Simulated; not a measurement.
# Run report: C5H5NO, single-point calculation

The run: single-point calculation of C5H5NO, multiplicity 3, SMILES O=Cc1ccc[nH]1. Method and program: UKS r2SCAN-d3bj/def2-SVPD.

The geometry comes from this level: PBE0-D4/def2-TZVP. Figures and captions count atoms from 1; the log counts them from 0 in places.

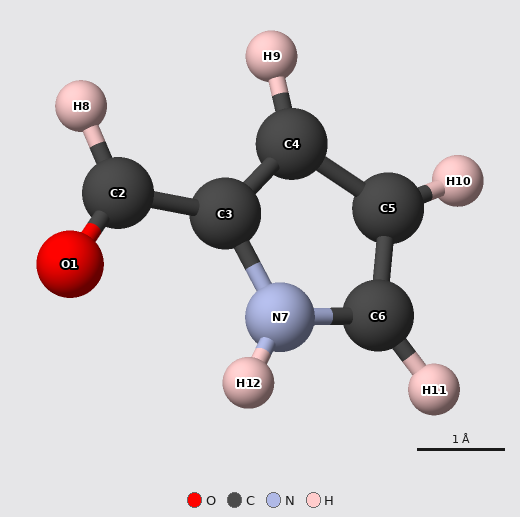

Fig. 1: The structure (ball-and-stick view, seen at a tilt; atoms are numbered from 1 in the order of the input). Bond lengths as drawn: C–C 1.38 to 1.44 Å, C–H 1.08 to 1.11 Å, C–N 1.35 to 1.37 Å, C–O 1.21 Å and H–N 1.01 Å.

Input:
```yaml
crystal:
  periodic: [false, false, false]
  atoms:
    - {symbol: O, position_ang: [1.225742, -2.515098, -0.615914]}
    - {symbol: C, position_ang: [0.142132, -1.977826, -0.514275]}
    - {symbol: C, position_ang: [-0.031018, -0.594735, -0.154668]}
    - {symbol: C, position_ang: [-1.168316, 0.178988, 0.007489]}
    - {symbol: C, position_ang: [-0.748525, 1.469877, 0.364795]}
    - {symbol: C, position_ang: [0.632712, 1.448996, 0.410912]}
    - {symbol: N, position_ang: [1.047462, 0.205080, 0.097312]}
    - {symbol: H, position_ang: [-0.797449, -2.534787, -0.696892]}
    - {symbol: H, position_ang: [-2.182877, -0.165795, -0.121723]}
    - {symbol: H, position_ang: [-1.371870, 2.325933, 0.568055]}
    - {symbol: H, position_ang: [1.333866, 2.234544, 0.644980]}
    - {symbol: H, position_ang: [1.994839, -0.130476, 0.043928]}
basis:
  gaussian: {orbitals: def2-SVPD}
magnetization: {spin_polarized: true, initial_magnetization: 2}
hamiltonian: {xc: {name: r2SCAN}, dispersion: d3bj}
scf: {lower_state_search: off}
output: {forces: true}
```

Hardware: 2 CPU threads, shared host.

Launched with:
```bash
dft run in.yaml --threads 2 --pin off --events-out ev --progress --plain --max-ram 22528MiB --backend cpu
```

Output:
```
Warning: the engine holds no damping parameters fitted to this dispersion correction and functional, so the run takes those fitted to r2scan beside the three-body term, which d3bj leaves out (hamiltonian.dispersion, under Limitations)
Functional definition: r2SCAN
  name "r2SCAN"
  cite "Furness, Kaplan, Ning, Perdew & Sun, J. Phys. Chem. Lett. 11, 8208 (2020) doi:10.1021/acs.jpclett.0c02405"
  cite "Furness, Kaplan, Ning, Perdew & Sun, J. Phys. Chem. Lett. 11, 9248 (2020) doi:10.1021/acs.jpclett.0c03077"
  parent r2scan
  parameter k0 = 0.174
  parameter k1 = 0.065
  parameter a1 = 4.9479
  exchange = r2scan_x(k0 = k0, k1 = k1, a1 = a1)
  correlation = r2scan_c
these checks for a lower state are left out or cut short: stability, starts, cluster_reference, orbital_swaps, neighbouring_geometries, increment
1525 factors; their error is unknown
mean field evaluation 1: about -8779.4446 eV, gradient 4.6e1 eV
mean field evaluation 2: about -8723.9760 eV, gradient 1.1e2 eV
mean field evaluation 4: about -8784.6603 eV, gradient 2.7e1 eV
mean field evaluation 8: about -8787.6502 eV, gradient 1.6e1 eV
mean field evaluation 16: about -8789.0517 eV, gradient 3.2e-1 eV
mean field -8789.05661925 eV, -322.9918733208 hartree, gradient 1.7e-6 eV, S^2 2.021026; 0 other end points of the search recorded, 0 dependent functions left out
the calculation of the forces begins
reference -8789.05663665 eV, -322.9918739604 hartree; 26, 24 occupied and 157, 159 virtual orbitals, 1525 factors
Total energy: -8789.13740544 eV, -322.9948421586 hartree
Atom 0 at     1.225742    -2.515098    -0.615914 Å, force     3.869633    -1.514989    -0.439451 eV/Å
Atom 1 at     0.142132    -1.977826    -0.514275 Å, force    -3.862895     2.012228     0.795872 eV/Å
Atom 2 at    -0.031018    -0.594735    -0.154668 Å, force     2.160122    -3.265235    -0.553676 eV/Å
Atom 3 at    -1.168316     0.178988     0.007489 Å, force    -2.438400     2.804610     0.467452 eV/Å
Atom 4 at    -0.748525     1.469877     0.364795 Å, force    -1.753265    -0.745626    -0.264978 eV/Å
Atom 5 at     0.632712     1.448996     0.410912 Å, force     0.825789     1.556962     0.387305 eV/Å
Atom 6 at     1.047462     0.205080     0.097312 Å, force     1.543359    -1.140125    -0.427013 eV/Å
Atom 7 at    -0.797449    -2.534787    -0.696892 Å, force    -0.202748    -0.023916    -0.159260 eV/Å
Atom 8 at    -2.182877    -0.165795    -0.121723 Å, force    -0.269374    -0.067338    -0.044914 eV/Å
Atom 9 at    -1.371870     2.325933     0.568055 Å, force    -0.220441     0.251082     0.115454 eV/Å
Atom 10 at     1.333866     2.234544     0.644980 Å, force     0.170237     0.246196     0.131304 eV/Å
Atom 11 at     1.994839    -0.130476     0.043928 Å, force     0.177982    -0.113848    -0.008094 eV/Å
Dipole moment:    -0.169023     0.850298     0.216664 e Å
Checks for a lower state left out: stability, starts, cluster_reference, orbital_swaps, neighbouring_geometries, increment
```

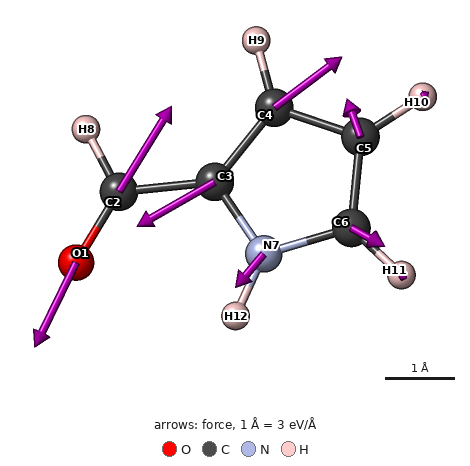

Fig. 2: Forces on the atoms as pink arrows (ball-and-stick view, seen at a tilt; atoms are numbered from 1 in the order of the input); the smallest are left out. The largest act on C2 (4.43 eV/Å); O1 (4.18 eV/Å); C3 (3.95 eV/Å); C4 (3.75 eV/Å), among others. The geometry is not a stationary point of this energy.

Summary:

| quantity | value |
| --- | --- |
| outcome | converged |
| total energy | −8789.1374 eV |
| mean-field energy | −8789.0566 eV |
| dispersion energy | −0.0808 eV |
| ⟨S²⟩ | 2.021 |
| largest force (length of the vector) | 4.428 eV/Å |
| dipole moment | 4.29 D |
| wall time | 14 s (CPU time 25 s) |
| peak memory | 0.52 GiB |

Notes:

Warnings of the run: the dispersion correction has no parameters fitted for this combination and takes those fitted for r2SCAN with other terms.

Hardware used: 2 threads of AMD EPYC 7R13. The machine was shared with other jobs. The program was a development build.
